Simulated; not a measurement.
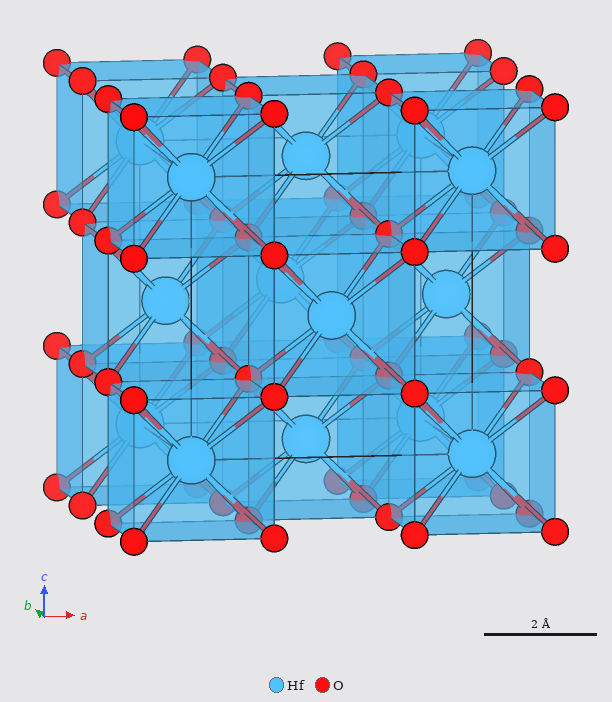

Fig. 1: The input geometry (polyhedral view of the cell 4 times as large as that of the calculation, set on its symmetry axes, seen slightly off an axis; polyhedra are completed across the faces of the cell).

**Geometry relaxation of HfO₂ (part 1 of 2)**

System: HfO₂ (3 atoms in the cell).
Method: DFT, PBE, PAW with the program's default frozen-core files, scalar-relativistic, no spin polarisation.

The structure derives from an entry of the Crystallography Open Database. It belongs to a series of runs on one base structure; here: cell and atoms relaxed, PAW files.

**Input**
```yaml
crystal:
  lattice:
    - [0.0, 2.5575, 2.5575]
    - [2.5575, 0.0, 2.5575]
    - [2.5575, 2.5575, 0.0]
  atoms:
    - { symbol: Hf, position: [0.0, 0.0, 0.0] }
    - { symbol: O, position: [0.25, 0.25, 0.25] }
    - { symbol: O, position: [0.75, 0.75, 0.75] }
kpoints:
  mp_grid: { grid: [9, 9, 9] }
scf:
  occupations: { method: fermi_dirac, width: 0.02 }
hamiltonian:
  xc: pbe
  pseudopotentials: { kind: paw }
output:
  forces: true
  stress: true
  write_density: true
  write_potential: true
  elf: true
  volumetric_format: npy
relax:
  f_tol: 0.005
  max_steps: 50
  cell: {}
```

Hardware: 1 thread of Arm Neoverse V1, 24 GiB of memory available, shared host.

Run as:
```bash
dft run input.yaml --threads 1 --pin off --max-ram 3072MiB --backend cpu --events-out ev --progress --plain --runs-dir out
```

**What the program printed**
```
Engine: dft, aarch64-unknown-linux-gnu
Pseudopotentials: kind: paw
Pseudopotential: Hf, paw, valence charge 26, recommended cutoff 420 eV (normal), Hf.paw
Pseudopotential: O, paw, valence charge 6, recommended cutoff 420 eV (normal), O.paw
Functional definition: PBE
  parameter kappa = 0.804
  parameter beta = 0.06672455060314922
  exchange = pbe_x(kappa = kappa, mu = beta*pi^2/3)
  correlation = pbe_c(beta = beta)
Crystal: 3 atoms, lattice volume = 33.456 Å³
Basis set: ecut = 420 eV, 645 PW (Γ), exchange–correlation on 50×50×50 points (8 copies of the dense FFT grid, shifted against one another)
Bands: 23, of which v1, the nominal top of the filled ones, is band 19 counted from 1 (18 counted from 0)
Symmetry: 48 space group operations
Space group: Fm-3m (ITA 225), of the structure as read, at distance tolerance 3.2e-5 Å
k-points: 35 of 729
Non-local potential: Hf, projectors of the file, l = 0: 3, l = 1: 2, l = 2: 2, l = 3: 3
Non-local potential: O, projectors of the file, l = 0: 2, l = 1: 2, l = 2: 1
PAW form: soft (Blöchl's): semilocal exchange-correlation on the pseudo side does not see the compensation charge
PAW one-centre angular grid: Hf, 590 points (default); XC on 64 Gauss nodes
PAW one-centre angular grid: O, 110 points (default); XC on 64 Gauss nodes
Initial density: superposition of atomic densities (neutral atoms: chi_scale 0, normalization atom), corrected by the library's trained network
Initial wavefunctions: pseudopotential atomic-orbital guess
Functional: x = pbe(κ = 0.804, μ = 0.2195149727645171), c = pbe(β = 0.06672455060314922)
SCF iter   1: F=—  HF=-16861.406428 eV  |F-HF|=—  |Δ(HF+E_count)|=         —  Δρ=2.41e-3  dr2=1.40e-3  ethr=1.77e-3  ⟨swp⟩=4.9  Hψ=2994  notcnv=0
preconditioner: auto → none  [insulator: Δε(μ)=3.846 eV  Ē_g=18.148 eV  σ=0.020 eV  W_gap=1.00  n_scr=14 (ndim 8)  ℏωp=38.5 eV  f_vac=0.066  D(μ)=0.00/eV (n_scr^D=0)  ε∞_Penn≈5.5]
SCF iter   2: F=—  HF=-16861.407364 eV  |F-HF|=—  |Δ(HF+E_count)|=   9.36e-4  Δρ=1.83e-3  dr2=8.09e-4  ethr=3.68e-6  ⟨swp⟩=2.0  Hψ=1803  notcnv=0
SCF iter   3: F=—  HF=-16861.407253 eV  |F-HF|=—  |Δ(HF+E_count)|=   1.11e-4  Δρ=6.76e-4  dr2=5.71e-5  ethr=2.13e-6  ⟨swp⟩=2.0  Hψ=1187  notcnv=0
SCF iter   4: F=—  HF=-16861.407536 eV  |F-HF|=—  |Δ(HF+E_count)|=   2.83e-4  Δρ=1.20e-4  dr2=4.08e-6  ethr=1.50e-7  ⟨swp⟩=2.0  Hψ=1490  notcnv=0
SCF iter   5: F=—  HF=-16861.407535 eV  |F-HF|=—  |Δ(HF+E_count)|=   7.22e-7  Δρ=5.43e-5  dr2=6.44e-7  ethr=1.07e-8  ⟨swp⟩=2.1  Hψ=1060  notcnv=0
SCF iter   6: F=-16861.407535 eV  HF=-16861.407535 eV  |F-HF|=6.15e-8  |Δ(HF+E_count)|=   8.27e-8  Δρ=9.54e-6  dr2=1.52e-8  ethr=2.63e-10  ⟨swp⟩=6.3  Hψ=5768  notcnv=0
SCF 1 converged in 6 iterations: F = -16861.407535 eV  dr2 = 1.52e-8
  greatest PAW one-centre occupation: 0.999 electrons in one spin orbital (limit 2), on the Hf atom at site 0 (counted from 0), in its partial waves of l = 3
relax step   1: F+E_penalty+E_count = -16861.40753492 eV  Δ(F+E_penalty+E_count) = +0.000e0 eV  max|allowed force component| = 1.927e-18 eV/Å  Δτ_max = 0.0000 Å  P = -2.460 GPa  Ω = 33.456 Å³  (6 SCF iters, dr2 threshold 1.00e-7 eV, accepted)
Crystal: 3 atoms, lattice volume = 33.050 Å³
Initial density: handed on by an earlier stage of this run
Initial wavefunctions: those handed on with the density
iter 1 solved again at ethr=2.50e-6 eV; its pass at ethr=3.10e-3 eV (dr2=9.49e-4 eV) is discarded
SCF iter   1: F=—  HF=-16861.412245 eV  |F-HF|=—  |Δ(HF+E_count)|=         —  Δρ=1.64e-3  dr2=7.62e-4  ethr=2.50e-6  ⟨swp⟩=2.0  Hψ=4265  notcnv=0
preconditioner: auto → none  [insulator: Δε(μ)=3.864 eV  Ē_g=18.219 eV  σ=0.020 eV  W_gap=1.00  n_scr=14 (ndim 8)  ℏωp=38.8 eV  f_vac=0.067  D(μ)=0.00/eV (n_scr^D=0)  ε∞_Penn≈5.5]
SCF iter   2: F=—  HF=-16861.412058 eV  |F-HF|=—  |Δ(HF+E_count)|=   1.87e-4  Δρ=6.31e-4  dr2=1.27e-4  ethr=2.01e-6  ⟨swp⟩=2.0  Hψ=1346  notcnv=0
SCF iter   3: F=—  HF=-16861.412138 eV  |F-HF|=—  |Δ(HF+E_count)|=   7.99e-5  Δρ=3.86e-4  dr2=4.28e-5  ethr=3.33e-7  ⟨swp⟩=2.0  Hψ=1280  notcnv=0
SCF iter   4: F=—  HF=-16861.412132 eV  |F-HF|=—  |Δ(HF+E_count)|=   5.73e-6  Δρ=9.02e-5  dr2=1.31e-6  ethr=1.13e-7  ⟨swp⟩=2.0  Hψ=1330  notcnv=0
SCF iter   5: F=-16861.412132 eV  HF=-16861.412132 eV  |F-HF|=2.33e-7  |Δ(HF+E_count)|=   2.01e-7  Δρ=4.02e-5  dr2=2.54e-7  ethr=7.89e-10  ⟨swp⟩=8.9  Hψ=6361  notcnv=0
SCF 2 converged in 5 iterations: F = -16861.412132 eV  dr2 = 2.54e-7
  Residual-converged pass: ⟨swp⟩=1.0  Hψ=945  notcnv=0  max |occ|·‖R‖ = 6.9e-9 eV (tolerance 1.0e-8 eV)  dr2=2.54e-7  dr2_onsite=1.06e-8  max |Δocc| = 0.0e0
relax step   2: F+E_penalty+E_count = -16861.41213238 eV  Δ(F+E_penalty+E_count) = -4.597e-3 eV  max|allowed force component| = 1.195e-17 eV/Å  Δτ_max = 0.0000 Å  P = +0.600 GPa  Ω = 33.050 Å³  energy of the carried Pulay correction = +2.196e-3 eV  (5 SCF iters, dr2 threshold 3.00e-7 eV, accepted)
Crystal: 3 atoms, lattice volume = 33.129 Å³
iter 1 solved again at ethr=9.57e-8 eV; its pass at ethr=3.10e-3 eV (dr2=3.64e-5 eV) is discarded
SCF iter   1: F=—  HF=-16861.411756 eV  |F-HF|=—  |Δ(HF+E_count)|=         —  Δρ=3.32e-4  dr2=2.90e-5  ethr=9.57e-8  ⟨swp⟩=2.0  Hψ=4159  notcnv=0
preconditioner: auto → none  [insulator: Δε(μ)=3.853 eV  Ē_g=18.200 eV  σ=0.020 eV  W_gap=1.00  n_scr=14 (ndim 8)  ℏωp=38.7 eV  f_vac=0.071  D(μ)=0.00/eV (n_scr^D=0)  ε∞_Penn≈5.5]
SCF iter   2: F=—  HF=-16861.411850 eV  |F-HF|=—  |Δ(HF+E_count)|=   9.45e-5  Δρ=1.18e-4  dr2=4.96e-6  ethr=7.64e-8  ⟨swp⟩=2.0  Hψ=1330  notcnv=0
SCF iter   3: F=—  HF=-16861.411849 eV  |F-HF|=—  |Δ(HF+E_count)|=   1.08e-6  Δρ=7.36e-5  dr2=1.45e-6  ethr=1.30e-8  ⟨swp⟩=2.0  Hψ=1289  notcnv=0
SCF iter   4: F=-16861.411849 eV  HF=-16861.411849 eV  |F-HF|=2.24e-8  |Δ(HF+E_count)|=   3.14e-7  Δρ=1.35e-5  dr2=3.22e-8  ethr=7.89e-10  ⟨swp⟩=6.3  Hψ=5644  notcnv=0
SCF 3 converged in 4 iterations: F = -16861.411849 eV  dr2 = 3.22e-8
relax step   3: F+E_penalty+E_count = -16861.41184868 eV  Δ(F+E_penalty+E_count) = +2.837e-4 eV  max|allowed force component| = 2.506e-18 eV/Å  Δτ_max = 0.0000 Å  P = -0.011 GPa  Ω = 33.129 Å³  energy of the carried Pulay correction = +1.768e-3 eV  (4 SCF iters, dr2 threshold 3.00e-7 eV, accepted)
Initial wavefunctions: pseudopotential atomic-orbital guess (no wavefunctions were taken with the density)
iter 1 solved again at ethr=3.47e-8 eV; its pass at ethr=3.10e-3 eV (dr2=1.32e-5 eV) is discarded
SCF iter   1: F=—  HF=-16861.410102 eV  |F-HF|=—  |Δ(HF+E_count)|=         —  Δρ=9.26e-5  dr2=3.89e-7  ethr=3.47e-8  ⟨swp⟩=3.0  Hψ=5481  notcnv=0
preconditioner: auto → none  [insulator: Δε(μ)=3.854 eV  Ē_g=18.201 eV  σ=0.020 eV  W_gap=1.00  n_scr=14 (ndim 8)  ℏωp=38.7 eV  f_vac=0.071  D(μ)=0.00/eV (n_scr^D=0)  ε∞_Penn≈5.5]
SCF iter   2: F=—  HF=-16861.410208 eV  |F-HF|=—  |Δ(HF+E_count)|=   1.07e-4  Δρ=4.64e-5  dr2=2.23e-7  ethr=1.02e-9  ⟨swp⟩=2.0  Hψ=1470  notcnv=0
SCF iter   3: F=—  HF=-16861.410208 eV  |F-HF|=—  |Δ(HF+E_count)|=   1.42e-7  Δρ=2.57e-5  dr2=8.42e-8  ethr=5.87e-10  ⟨swp⟩=2.2  Hψ=1342  notcnv=0
SCF iter   4: F=—  HF=-16861.410208 eV  |F-HF|=—  |Δ(HF+E_count)|=   2.06e-8  Δρ=3.26e-6  dr2=1.32e-9  ethr=2.22e-10  ⟨swp⟩=2.0  Hψ=1330  notcnv=0
SCF iter   5: F=—  HF=-16861.410208 eV  |F-HF|=—  |Δ(HF+E_count)|=   1.30e-9  Δρ=8.88e-7  dr2=1.24e-10  ethr=3.48e-12  ⟨swp⟩=2.0  Hψ=1460  notcnv=0
SCF iter   6: F=-16861.410208 eV  HF=-16861.410208 eV  |F-HF|=1.46e-11  |Δ(HF+E_count)|=  2.91e-11  Δρ=3.32e-7  dr2=2.55e-11  ethr=1.00e-12  ⟨swp⟩=5.9  Hψ=3938  notcnv=0
SCF 4 converged in 6 iterations: F = -16861.410208 eV  dr2 = 2.55e-11
relax step   4: F+E_penalty+E_count = -16861.41020842 eV  Δ(F+E_penalty+E_count) = +1.640e-3 eV  max|allowed force component| = 1.156e-18 eV/Å  Δτ_max = 0.0000 Å  P = -0.095 GPa  Ω = 33.129 Å³  stress off target by 9.48e-2 GPa  SCF on the basis re-selected at this cell (its energy is not comparable with the rows above)  (6 SCF iters)
basis re-selected at this cell: Δ(F+E_penalty+E_count) = +1.640e-3 eV, ΔP = -0.084 GPa vs the last step (what re-selecting the basis moved, of the pressure what is left beyond the Pulay correction that the steps carried, after the strain that the cell walked since its last selection, with what the two solves' SCF thresholds leave and, on support functions, any second-order correction that the steps lacked; it is no measure of the basis error at this ecutwfc). This SCF's stress stands 9.48e-2 GPa from its target on what of the cell is left free (relax.cell.stress_tol is 5.00e-2 GPa) and its largest allowed force component is 1.16e-18 eV/Å (relax.f_tol is 5.00e-3 eV/Å): not within both, so this SCF does not close the relaxation
Crystal: 3 atoms, lattice volume = 33.116 Å³
iter 1 solved again at ethr=2.22e-9 eV; its pass at ethr=3.10e-3 eV (dr2=8.45e-7 eV) is discarded
SCF iter   1: F=—  HF=-16861.410177 eV  |F-HF|=—  |Δ(HF+E_count)|=         —  Δρ=4.81e-5  dr2=6.76e-7  ethr=2.22e-9  ⟨swp⟩=2.0  Hψ=4177  notcnv=0
preconditioner: auto → none  [insulator: Δε(μ)=3.855 eV  Ē_g=18.203 eV  σ=0.020 eV  W_gap=1.00  n_scr=14 (ndim 8)  ℏωp=38.7 eV  f_vac=0.071  D(μ)=0.00/eV (n_scr^D=0)  ε∞_Penn≈5.5]
SCF iter   2: F=—  HF=-16861.410279 eV  |F-HF|=—  |Δ(HF+E_count)|=   1.02e-4  Δρ=1.56e-5  dr2=7.20e-8  ethr=1.78e-9  ⟨swp⟩=2.0  Hψ=1435  notcnv=0
SCF iter   3: F=—  HF=-16861.410279 eV  |F-HF|=—  |Δ(HF+E_count)|=   6.19e-9  Δρ=9.14e-6  dr2=2.42e-8  ethr=5.92e-11  ⟨swp⟩=7.5  Hψ=4855  notcnv=0
SCF iter   4: F=-16861.410279 eV  HF=-16861.410279 eV  |F-HF|=1.78e-9  |Δ(HF+E_count)|=  9.06e-10  Δρ=3.28e-6  dr2=2.13e-9  ethr=5.92e-11  ⟨swp⟩=7.3  Hψ=4578  notcnv=0
SCF 5 converged in 4 iterations: F = -16861.410279 eV  dr2 = 2.13e-9
relax step   5: F+E_penalty+E_count = -16861.41027884 eV  Δ(F+E_penalty+E_count) = -7.043e-5 eV  max|allowed force component| = 1.156e-17 eV/Å  Δτ_max = 0.0000 Å  P = -0.002 GPa  Ω = 33.116 Å³  energy of the carried Pulay correction = +6.672e-5 eV  (4 SCF iters, dr2 threshold 2.25e-8 eV, accepted)
iter 1 solved again at ethr=3.38e-8 eV; its pass at ethr=3.10e-3 eV (dr2=1.29e-5 eV) is discarded
SCF iter   1: F=—  HF=-16861.410176 eV  |F-HF|=—  |Δ(HF+E_count)|=         —  Δρ=7.09e-6  dr2=1.26e-8  ethr=3.38e-8  ⟨swp⟩=3.0  Hψ=5487  notcnv=0
SCF iter   2: F=—  HF=-16861.410279 eV  |F-HF|=—  |Δ(HF+E_count)|=   1.02e-4  Δρ=8.06e-6  dr2=2.02e-8  ethr=3.31e-11  ⟨swp⟩=3.0  Hψ=1842  notcnv=0
SCF iter   3: F=—  HF=-16861.410279 eV  |F-HF|=—  |Δ(HF+E_count)|=   4.71e-9  Δρ=2.43e-6  dr2=1.41e-9  ethr=3.31e-11  ⟨swp⟩=2.0  Hψ=1131  notcnv=0
SCF iter   4: F=—  HF=-16861.410279 eV  |F-HF|=—  |Δ(HF+E_count)|=  2.15e-10  Δρ=6.30e-7  dr2=5.32e-11  ethr=3.71e-12  ⟨swp⟩=2.1  Hψ=1100  notcnv=0
SCF iter   5: F=-16861.410279 eV  HF=-16861.410279 eV  |F-HF|=2.18e-11  |Δ(HF+E_count)|=  5.82e-11  Δρ=2.76e-7  dr2=1.51e-11  ethr=1.00e-12  ⟨swp⟩=5.9  Hψ=3942  notcnv=0
SCF 6 converged in 5 iterations: F = -16861.410279 eV  dr2 = 1.51e-11
relax step   6: F+E_penalty+E_count = -16861.41027885 eV  Δ(F+E_penalty+E_count) = -1.710e-9 eV  max|allowed force component| = 1.291e-17 eV/Å  Δτ_max = 0.0000 Å  P = -0.004 GPa  Ω = 33.116 Å³  stress off target by 3.64e-3 GPa  SCF on the basis re-selected at this cell (its energy is not comparable with the rows above)  (5 SCF iters)
```

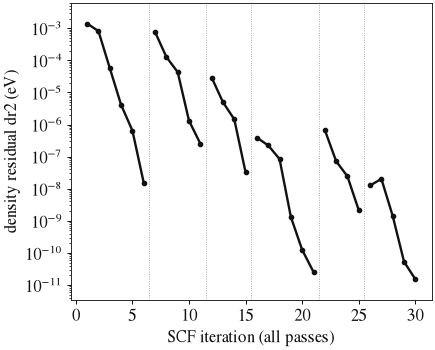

Fig. 2: Convergence of the self-consistent field: density residual dr2 against the SCF iteration. The dotted lines part the SCF passes of the relaxation: geometry steps, rejected trials and re-solves on a re-selected basis. The 6 passes take 4 to 6 iterations each, 30 in all.

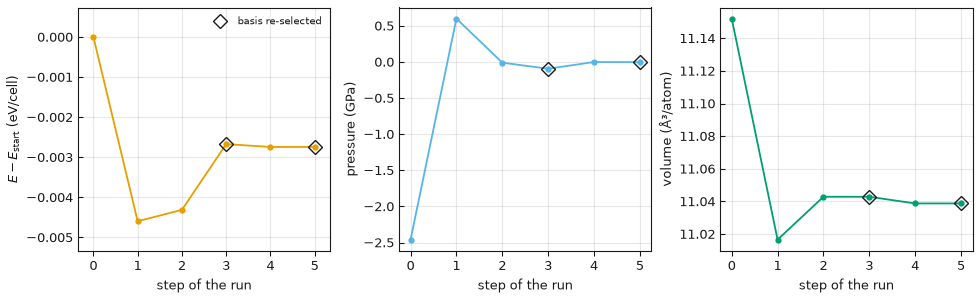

Fig. 3: Progress of the relaxation, step by step (the first geometry is step 0 here and step 1 in the log). Over 3 geometry steps the energy falls by 2.7 meV per cell of the calculation. All forces vanish by symmetry, so only the cell relaxes. Pressure: −2.46 GPa at the start and 0.00 GPa at the end. 1 further SCF at an unchanged geometry re-selected the plane-wave basis for the new cell. No atom moves by more than 0.005 Å relative to the cell. Cell: a = b = c 5.115 → 5.098 Å (−0.3 %). Volume −1.0 %. Distances before and after: Hf1–O2 2.215 → 2.207 Å. The space group stays Fm-3m (No. 225). The energy change given includes the shifts at the re-selections in mid-walk, which come without any move. A last SCF at the same geometry on a re-selected plane-wave basis shifts the energy by next to nothing (0.0 meV per cell of the calculation). (Atoms are counted from 1 in the order of the input.)

The run behind this (3 atoms in its input) took 9.2 s of wall time on one thread of Arm Neoverse V1. The machine was shared, so the time is rough. The program was a development build.
